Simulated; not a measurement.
# N_S (0) in a 32-atom cell of MgS (F-43m), part 2 of 2

Aim: the structure, spin and electronic states of N_S in MgS (F-43m) with charge 0. The model is a cell of 32 host atoms with 1 S taken out and 1 N put in.

Plane-wave PAW DFT, PBEsol; relaxation and single points of a defect supercell.

So far: Set-up; Relaxation, PBEsol.

### 2. Relaxation, PBEsol (continued)

Level of this step: plane-wave PAW DFT, PBEsol; relaxation of all atoms of a defect supercell.

Step by step:

| step | energy less that of the first step (eV) | largest force component (eV/Å) |
| --- | --- | --- |
| 1 | 0.0000 | 1.2512 |
| 2 | -1.3227 | 0.6469 |
| 3 | -1.7525 | 0.4523 |
| 4 | -1.8891 | 0.0956 |
| 5 | -1.9055 | 0.0286 |
| 6 | -1.9063 | 0.0088 |

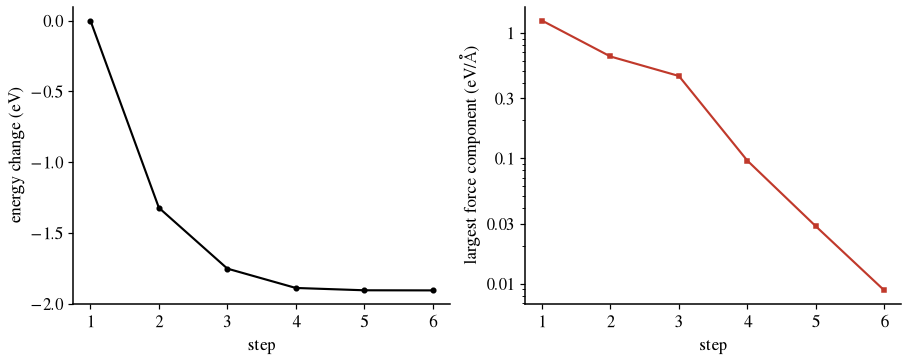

Energy and largest force along the relaxation.

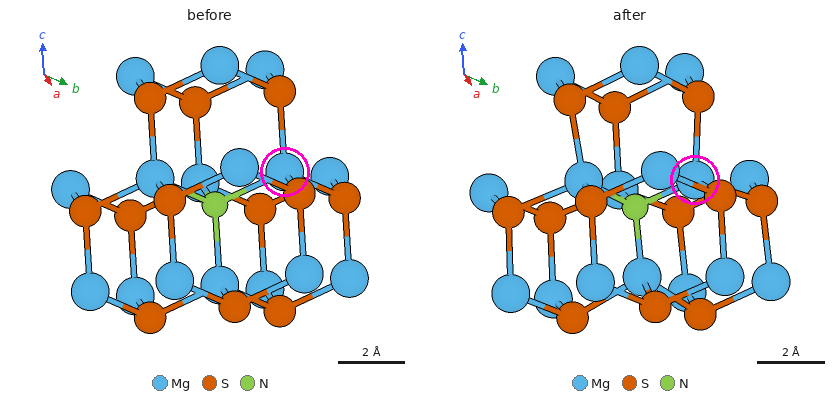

Before and after: the atoms that start within 5 Å of the centre. Mg16, which moves most, is ringed if it is among them.

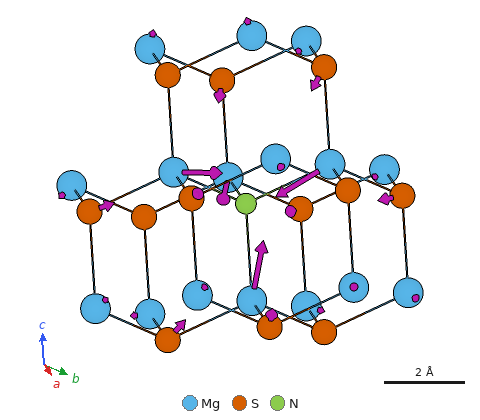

Displacements in the relaxation from the typed sites near the centre, exaggerated, the mean shift taken out; the longest in the cell stands for 0.35 Å.

The atoms that moved most (Å, from the sites as typed, ahead of the random displacement, the mean shift of all atoms taken out):

| atom | dx | dy | dz | length |
| --- | --- | --- | --- | --- |
| Mg16 | -0.278 | -0.147 | 0.145 | 0.347 |
| Mg10 | 0.278 | 0.147 | 0.145 | 0.346 |
| Mg11 | 0.278 | -0.145 | -0.147 | 0.346 |
| Mg7 | -0.278 | 0.145 | -0.146 | 0.346 |
| S29 | -0.102 | -0.058 | -0.013 | 0.118 |
| S21 | 0.101 | 0.057 | -0.014 | 0.117 |
| S32 | -0.101 | 0.014 | 0.057 | 0.116 |
| S22 | 0.101 | 0.014 | -0.057 | 0.116 |

Final coordinates:

```xyz
32
Lattice="-5.6515 5.6515 -5.6515 5.6515 5.6515 5.6515 5.6515 -5.6515 -5.6515" Properties=species:S:1:pos:R:3 pbc="T T T"
Mg   -0.0373   -0.0114    0.0407
Mg    5.6130   -2.8641   -2.8107
Mg    5.6135    0.0471   -0.0180
Mg    5.6138    2.8465    2.7825
Mg    2.8589   -2.8170   -5.6570
Mg    2.8466   -0.0110   -2.8693
Mg    2.5391    2.9755   -0.1475
Mg    2.8458    5.6985    2.8406
Mg   -0.0516    0.0010   -5.6555
Mg    0.2686    2.9778   -2.6818
Mg    0.2686    5.5114   -0.1478
Mg    5.5995    2.8346   -2.8223
Mg   -2.8068    2.8471   -5.6108
Mg   -2.7916    5.6522   -2.8221
Mg    2.8455    2.7887   -5.6699
Mg    2.5384    5.5094   -2.6816
S     1.4040   -1.4076   -1.4148
S     1.4063    1.4101    1.4191
S     7.0550   -1.4082   -1.4148
S     7.0579    1.4234    1.4052
S    -1.3206    1.4751   -1.4276
S     4.3302   -1.3946   -4.2965
S     4.1297    1.4739   -1.3999
S     4.1295    4.2292    1.3556
S     1.4034   -1.4079   -7.0647
S     1.4018    1.4124   -4.2458
N     1.4042    4.2435   -1.4112
S     1.4010    7.0762    1.4187
S    -1.5234    1.3596   -7.0786
S    -1.3212    4.2291   -4.1834
S    -1.3215    7.0131   -1.4001
S     4.1287    4.2573   -4.1832
```

The largest force component ends at 0.0088 eV/Å, within the tolerance of 0.01 eV/Å. The energy fell by 1.91 eV, counted from the randomly displaced start.

Neighbours of N27 at the end:

| atom | distance (Å) |
| --- | --- |
| Mg7 | 2.120 |
| Mg11 | 2.120 |
| Mg16 | 2.122 |
| Mg10 | 2.123 |
| S29 | 3.883 |
| S22 | 3.883 |
| S24 | 3.884 |
| S21 | 3.884 |
| S23 | 3.886 |
| S31 | 3.886 |
| S32 | 3.887 |
| S30 | 3.888 |

### 3. Single point

The relaxed structure is kept and the sampling changed to a 2×2×2 shifted mesh. This run also reports how far each state near the gap is spread, and the spin density at the nuclei.

The sampling is now a 2×2×2 shifted mesh.

Contents of q0_M1.point/input.yaml:

```yaml
crystal:
  checkpoint: "../q0_M1.relax.run"
  host: checkpoint
basis:
  ecutwfc: 420
  xc_grid: 2
hamiltonian:
  xc: pbesol
kpoints:
  mp_grid: { grid: [2, 2, 2], shift: [0.5, 0.5, 0.5] }
magnetization:
  spin_polarized: true
  initial_magnetization: 1
  spin_locking: { lock_magnetization: hard }
scf:
  occupations: { method: fermi_dirac, width: 0.01 }
  max_iter: 100
output:
  forces: true
  eigenvalues: true
  charged_corrections:
    epsilon: 4.14
    static_epsilon: 6.69
    defect_position: [0.5, 0.5, 0.25]
  eigenstates: { localisation: true }
  populations: true
  efg: {}
  band_densities: [{ bands: [v1, v1] }, { bands: [c1, c1] }]
  write_density: true
  write_potential: true
  volumetric_format: npy
checkpoint:
  read: "../q0_M1.relax.run"
  write: "../q0_M1.point.run"
  compress: false
  write_wavefunctions: false
  write_every: 100000
```

Run with:

```console
> dft run input.yaml --threads 4 --pin off --max-ram 13189MiB --backend cpu --events-out ev --progress --plain --runs-dir out
```

Numbers of over 12 decimals in the logs are rounded to 6 here.

The program printed:

```text
[...]
crystal.checkpoint: the structure is that of <dir>, a `relax` run, at its step 6: its result, under pbesol at a charge of 0 e; 32 atoms read, 0 with a starting moment; crystal.structure_sha256 for this input is
[...]
Crystal: 32 atoms, lattice volume = 722.036 Å³
Basis set: ecut = 420 eV, 14171 PW (Γ), exchange–correlation on 144×144×144 points (8 copies of the dense FFT grid, shifted against one another)
Bands: 160, of which v1, the nominal top of the filled ones, is band 128 counted from 1 (127 counted from 0)
Symmetry: 1 space group operations
[...]
k-points: 4 of 8 (time reversal used)
[...]
Stability of the state it starts from, as read at its close in the collinear treatment: not read negative (Ritz values of 1 − χ₀K, real part plus size of imaginary part, from 0.88 to 1.1, by its mixing steps under no symmetry); [...]
Starting moments: Σ|m| = 1 μB on 32 of 32 sites; this step starts from the density that it was given
[...]
iter 1 solved again at ethr=2.90e-5 eV; its pass at ethr=3.10e-3 eV (dr2=7.40e-2 eV) is discarded
[...]
SCF iter   8: F=-44285.886097 eV  HF=-44285.886097 eV  |F-HF|=3.04e-9  |Δ(HF+E_count)|=   5.30e-8  Δρ=8.82e-7 (↑5.19e-7 ↓8.82e-7)  dr2=1.56e-8  dr2_m=8.10e-10  M=1.000 μB ∫|m|=1.104 μB  ethr=3.92e-11  ⟨swp⟩=12.6  Hψ=8235  notcnv=0
SCF 1 converged in 8 iterations: F = -44285.886097 eV  dr2 = 1.56e-8
[...]
SCF converged after 8 iterations
[...]
Magnetization: 1.0000 μB (128.0000 up, 127.0000 down)
Absolute magnetization: 1.1027 μB (∫|ρ↑−ρ↓|, with the PAW one-centre terms)
[...]
Per-site moments (μB) at R_I (Å): [(0.000739302, 1.010798), (0.000762914, 1.010928), (0.000708704, 1.010912), [... 29 left out ...]
Free energy (F): -44285.886097 eV
[...]
Internal energy: -44285.886040 eV  (E = F + TS)
E sigma→0 (E₀):  -44285.886069 eV
Entropy (-TS):   -0.000057 eV (-0.002 meV/atom)
Fermi energy:    2.975926 (↑ 4.883713, ↓ 2.975009) eV
[...]
--- Forces (eV/Å), atoms counted from 1 ---
  atom   1  Mg    -0.00291799    -0.00659128     0.00995469
  atom   2  Mg    -0.00099318    -0.00744051     0.00500545
  [... 4 atoms left out ...]
  atom   7  Mg     0.03480206    -0.07736468     0.08113442
  [... 2 atoms left out ...]
  atom  10  Mg    -0.02926540    -0.07659605    -0.07266592
  atom  11  Mg    -0.03424047     0.07655471     0.08122712
  [... 4 atoms left out ...]
  atom  16  Mg     0.03330518     0.07657133    -0.07527419
  [... 4 atoms left out ...]
  atom  21  S     -0.00422893     0.02808782    -0.01316566
  [... 1 atom left out ...]
  atom  23  S      0.00051545     0.02967402     0.01101628
  atom  24  S      0.00009833    -0.01059090    -0.02983398
  [... 2 atoms left out ...]
  atom  27  N     -0.00347862    -0.00240075    -0.00702739
  [... 1 atom left out ...]
  atom  29  S      0.00261084    -0.02523387    -0.01229368
  [... 2 atoms left out ...]
  atom  32  S      0.00454724     0.00997873     0.02700868
  max |Σ_I F_I| component: 1.40e-6 eV/Å
--- PAW observables at the nuclei: V_zz in 10²¹ V/m², potentials from the cell's mean, atoms counted from 1 ---
  [... 12 lines on atoms farther from the defect left out ...]
  atom   7  Mg V_zz =    -1.415650   η = 0.1786   by run symmetry: allowed
            electrostatic potential = -1098.290037 V   contact ρ = 7763.314141 e/Å³   contact ρ_s (e/Å³): all electrons -0.062441, valence -0.060676
  [... 4 lines on atoms farther from the defect left out ...]
  atom  10  Mg V_zz =    -1.371842   η = 0.1877   by run symmetry: allowed
[...]
atom  11  Mg V_zz =    -1.411220   η = 0.1798   by run symmetry: allowed
[...]
atom  16  Mg V_zz =    -1.375472   η = 0.1877   by run symmetry: allowed
[...]
atom  21  S  V_zz =    +2.451262   η = 0.2870   by run symmetry: allowed
[...]
atom  23  S  V_zz =    +2.372053   η = 0.2940   by run symmetry: allowed
[...]
atom  24  S  V_zz =    +2.407317   η = 0.2846   by run symmetry: allowed
[...]
atom  27  N  V_zz =    +9.610209   η = 0.0002   by run symmetry: allowed
[...]
atom  29  S  V_zz =    +2.449922   η = 0.2853   by run symmetry: allowed
[...]
atom  32  S  V_zz =    +2.415066   η = 0.2946   by run symmetry: allowed
[...]
--- Band table (eV; the first three rows and the last of 8) ---
[...]
[... further k-points left out ...]
--- Löwdin populations: 32 sites ---
  site symbol       q [e]    m [muB]
     0     Mg      8.5993    -0.0004
     1     Mg      8.5993    -0.0004
  [... 4 atoms left out ...]
     6     Mg      8.5876    -0.0071
  [... 2 atoms left out ...]
     9     Mg      8.5878    -0.0071
    10     Mg      8.5876    -0.0071
  [... 4 atoms left out ...]
    15     Mg      8.5877    -0.0071
  [... 4 atoms left out ...]
    20      S      7.2523     0.0335
  [... 1 atom left out ...]
    22      S      7.2536     0.0316
    23      S      7.2529     0.0327
  [... 2 atoms left out ...]
    26      N      6.4702     0.7167
  [... 1 atom left out ...]
    28      S      7.2523     0.0336
  [... 2 atoms left out ...]
    31      S      7.2529     0.0325
  spilling = 0.008191 (of n_electrons = 255.000000)
--- Band densities, each state counted as filled ---
  window                                       electrons  max residual (eV)  cut levels
  bands: [v1, v1]                    1.000000 + 1.000000             1.1e-4           1
  bands: [c1, c1]                    1.000000 + 1.000000             2.3e-4           0
```

It took 46 s on 4 threads of Arm Neoverse V2, shared host; peak memory 2.5 GiB.

Under PBEsol at a 2×2×2 shifted mesh the largest force component on this structure is 0.08 eV/Å.

From eigenstates.tsv, first k-point; energies on the run's zero. The participation number counts the atoms that a state is spread over, of 32; bands count from 0.

| spin | band | energy (eV) | occupation | participation | largest share on | share |
| --- | --- | --- | --- | --- | --- | --- |
| down | 121 | 2.872 | 1.00 | 17.3 | S25 | 0.09 |
| down | 122 | 2.872 | 1.00 | 16.1 | S26 | 0.10 |
| down | 123 | 2.876 | 1.00 | 18.1 | S17 | 0.08 |
| down | 124 | 2.886 | 1.00 | 17.8 | N27 | 0.12 |
| down | 125 | 2.886 | 1.00 | 17.7 | N27 | 0.13 |
| down | 126 | 2.902 | 1.00 | 15.9 | S19 | 0.12 |
| down | 127 | 3.141 | 0.00 | 3.6 | N27 | 0.52 |
| down | 128 | 7.327 | 0.00 | 18.1 | N27 | 0.10 |
| down | 129 | 7.733 | 0.00 | 21.3 | S19 | 0.09 |
| down | 130 | 7.733 | 0.00 | 21.3 | S17 | 0.09 |
| down | 131 | 7.806 | 0.00 | 22.7 | S25 | 0.09 |
| up | 122 | 2.777 | 1.00 | 16.8 | N27 | 0.12 |
| up | 123 | 2.859 | 1.00 | 17.7 | S25 | 0.13 |
| up | 124 | 2.864 | 1.00 | 18.1 | S19 | 0.08 |
| up | 125 | 2.867 | 1.00 | 17.6 | S25 | 0.10 |
| up | 126 | 2.867 | 1.00 | 17.6 | S25 | 0.10 |
| up | 127 | 2.889 | 1.00 | 15.7 | S19 | 0.13 |
| up | 128 | 7.271 | 0.00 | 17.6 | N27 | 0.10 |
| up | 129 | 7.723 | 0.00 | 21.6 | S19 | 0.09 |
| up | 130 | 7.723 | 0.00 | 21.6 | S17 | 0.09 |
| up | 131 | 7.780 | 0.00 | 23.6 | S25 | 0.08 |
| up | 132 | 7.937 | 0.00 | 23.7 | S17 | 0.07 |

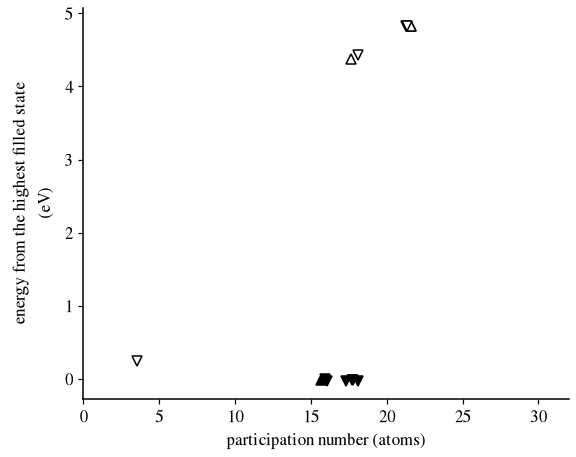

States next to the filling edge at the first k-point: energy against spread. Filled marks are occupied, open marks empty; triangles up and down are the spins.

Under PBEsol at the first k-point of a 2×2×2 shifted mesh, the highest filled state is spin down, spread over 16 of 32 atoms, and the lowest empty one, 0.24 eV above it, is spin down, spread over 4 of 32 atoms.

Löwdin populations of the atoms near the centre, and their excess over far atoms of the same element, which can also hold differences between inequivalent host sites (the log counts sites from 0):

| atom | distance from the centre (Å) | electrons | excess |
| --- | --- | --- | --- |
| N27 | 0.01 | 6.470 | - |
| Mg7 | 2.11 | 8.588 | -0.011 |
| Mg16 | 2.12 | 8.588 | -0.011 |
| Mg10 | 2.12 | 8.588 | -0.011 |
| Mg11 | 2.13 | 8.588 | -0.011 |
| S23 | 3.88 | 7.254 | -0.015 |
| S24 | 3.88 | 7.253 | -0.016 |
| S32 | 3.88 | 7.253 | -0.016 |

The largest moments in the atoms' spheres: N27 0.51, S29 0.02, S21 0.02, S22 0.02, S24 0.02, S32 0.02 μB.

Contact couplings A = (2/3) μ0 ge μB gN μN ρs / (2S h), for each element's most abundant magnetic isotope:

| atom | isotope | distance from the centre (Å) | contact spin density (e/Å³) | A (MHz) |
| --- | --- | --- | --- | --- |
| N27 | 14N | 0.01 | 0.173 | 8.3 |
| Mg7 | 25Mg | 2.11 | -0.0624 | 2.5 |
| Mg11 | 25Mg | 2.13 | -0.0621 | 2.5 |
| Mg10 | 25Mg | 2.12 | -0.0591 | 2.4 |
| Mg16 | 25Mg | 2.12 | -0.0590 | 2.4 |
| S26 | 33S | 4.00 | -0.00894 | -0.5 |
| S20 | 33S | 4.01 | -0.00891 | -0.5 |
| S28 | 33S | 4.01 | -0.00877 | -0.4 |
| S18 | 33S | 4.00 | -0.00874 | -0.4 |
| S29 | 33S | 3.88 | 0.00761 | 0.4 |

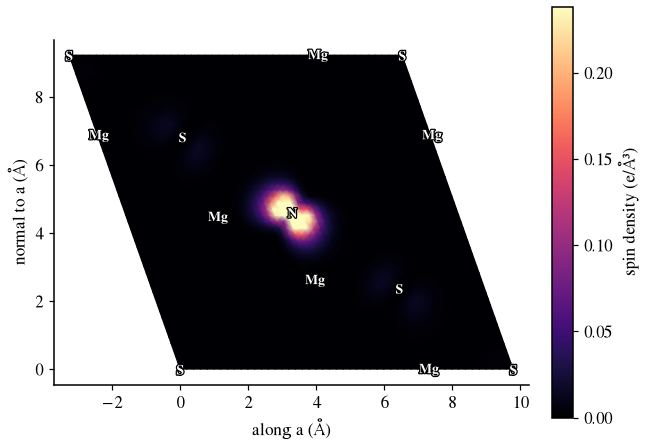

Spin density in the ac plane at fractional y = 0.500, through the centre, with atoms of Mg and S and N within 0.45 Å of it.

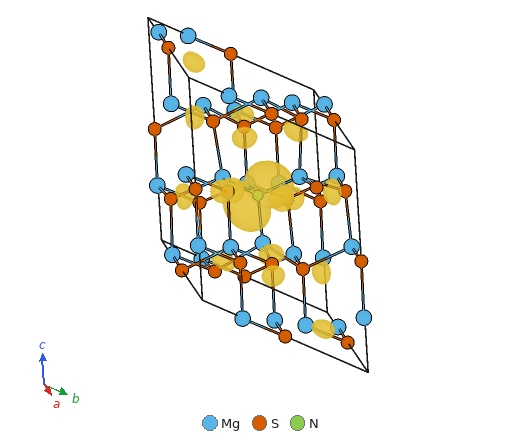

Surface of spin density = 0.007 e/Å³, which holds about 70 % of the integral of its size.

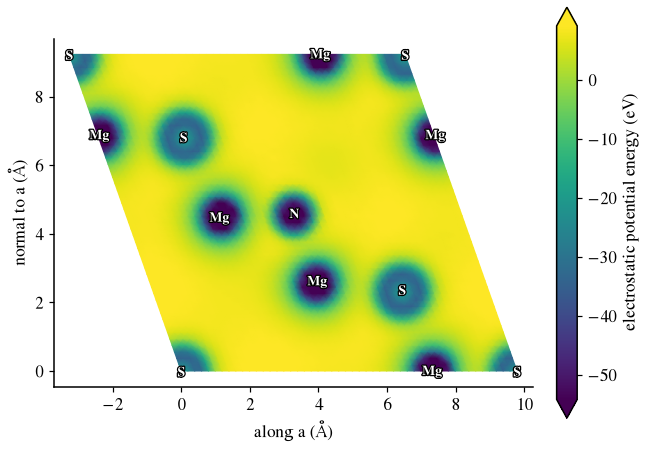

Electrostatic potential energy in the ac plane at fractional y = 0.500, through the centre, with atoms of Mg and S and N within 0.45 Å of it. With pseudopotentials it is smooth inside the atoms' cores, unlike the true potential.

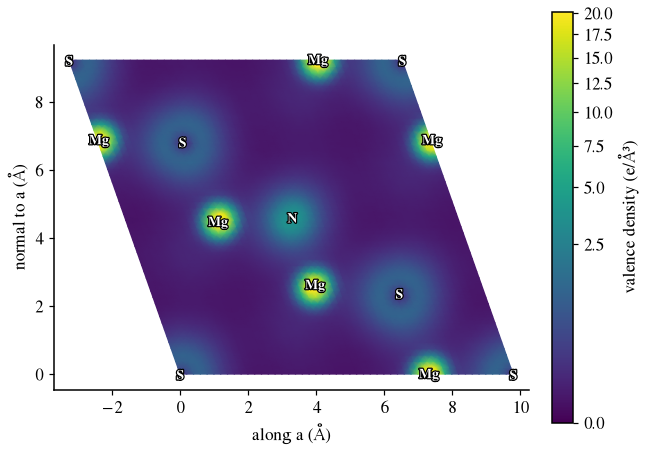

Valence density in the ac plane at fractional y = 0.500, through the centre, with atoms of Mg and S and N within 0.45 Å of it. It is the smooth field of the valence electrons, not physical close to the nuclei. The colour scale is stretched toward low values.

### 4. A series in k-mesh

Contents of q0_M1.s0/input.yaml:

```yaml
crystal:
  checkpoint: "../q0_M1.relax.run"
  host: checkpoint
basis:
  ecutwfc: 420
  xc_grid: 2
hamiltonian:
  xc: pbesol
kpoints:
  mp_grid: { grid: [1, 1, 1] }
magnetization:
  spin_polarized: true
  initial_magnetization: 1
  spin_locking: { lock_magnetization: hard }
scf:
  occupations: { method: fixed }
  max_iter: 100
output:
  forces: true
  eigenvalues: true
  charged_corrections:
    epsilon: 4.14
    static_epsilon: 6.69
    defect_position: [0.5, 0.5, 0.25]
checkpoint:
  read: "../q0_M1.relax.run"
  write: "../q0_M1.s0.run"
  compress: false
  write_wavefunctions: false
  write_every: 100000
```

Single points on the same structure, on Arm Neoverse V2, shared host:

| setting | threads | energy less the last (eV) | largest force (eV/Å) | SCF cycles | time | peak memory (GiB) |
| --- | --- | --- | --- | --- | --- | --- |
| 1x1x1 Gamma | 4 | 0.7354 | 0.009 | 2 | 2.7 s | 1.0 |
| 1x1x1 quarter point | 4 | 0.2170 | 0.051 | 8 | 12 s | 1.5 |
| 1x1x1 zone corner | 4 | -0.2553 | 0.142 | 8 | 7.1 s | 1.4 |
| 2x2x2 Gamma | 4 | -0.0008 | 0.022 | 10 | 40 s | 3.1 |
| 3x3x3 Gamma | 4 | 0.0000 | 0.030 | 10 | 2.4 min | 3.7 |

From the caveats of place-levels on the PBEsol run of this state at a 2×2×2 shifted mesh, each cut to its opening words:

- charge 0 (1 μB): its alignment with the host at atomic sites is doubtful: the cell is too small to show whether the defect's potential has decayed: take a larger one

### 5. Results

```yaml
charge: 0
total_moment: 1.00 μB, locked in the input
energy_gained_in_the_first_finished_relaxation_of_this_state_as_set_up: 1.91 eV, from the randomly displaced start
largest_displacement_from_the_ideal_sites: 0.35 Å
neighbours_of_n27: Mg 2.12, Mg 2.12, Mg 2.12, Mg 2.12, S 3.88, S 3.88, S 3.88, S 3.88, S 3.89, S 3.89, S 3.89, S 3.89 Å
move_of_n27_off_its_site: 0.00 Å
highest_filled_state_at_the_first_k_point: spin down, spread over 16 of 32 atoms
lowest_empty_state_at_the_first_k_point: 0.24 eV above it, spin down, spread over 4 of 32 atoms
largest_moment_in_an_atom_s_sphere: 0.51 μB on N27
largest_contact_hyperfine_coupling: 8.3 MHz (14N, N27)
```

**Reading.** At charge 0 the cell relaxes by 1.91 eV from its start (a figure that depends in part on that start) in its first finished relaxation; after the last one (PBEsol) atoms stand up to 0.35 Å from the ideal sites; at the first k-point the highest filled state is spread over 16 of 32 atoms and the lowest empty one lies 0.24 eV above it. place-levels (PBEsol) holds charge 0 at 1 μB, and puts (0/−1) at 0.51 eV above the valence top, with a gap of 3.32 eV. The energy fell by 1.906 eV from the randomly displaced start; against the sites as typed, Mg16 ends farthest off, by 0.35 Å, once the mean shift is taken out. What this leaves open: PBEsol makes the gap too small and tends to spread out bound carriers.

[Logs are printed without paths, hosts, clocks, repeated set-up lines and the standing remarks that a program may print on its own settings, such as how far it seeks lower states.]

[Hosts, paths, dates, database ids (printed as entryN), source tags and the programs' standing remarks are cut or masked in the printed files.]

[A defect's name tells the site on which it was built; relaxed atoms can leave that site.]

[For some hosts the program warned that the k-mesh of the response run may be too coarse for force constants and the static dielectric constant; such warnings are not shown here.]
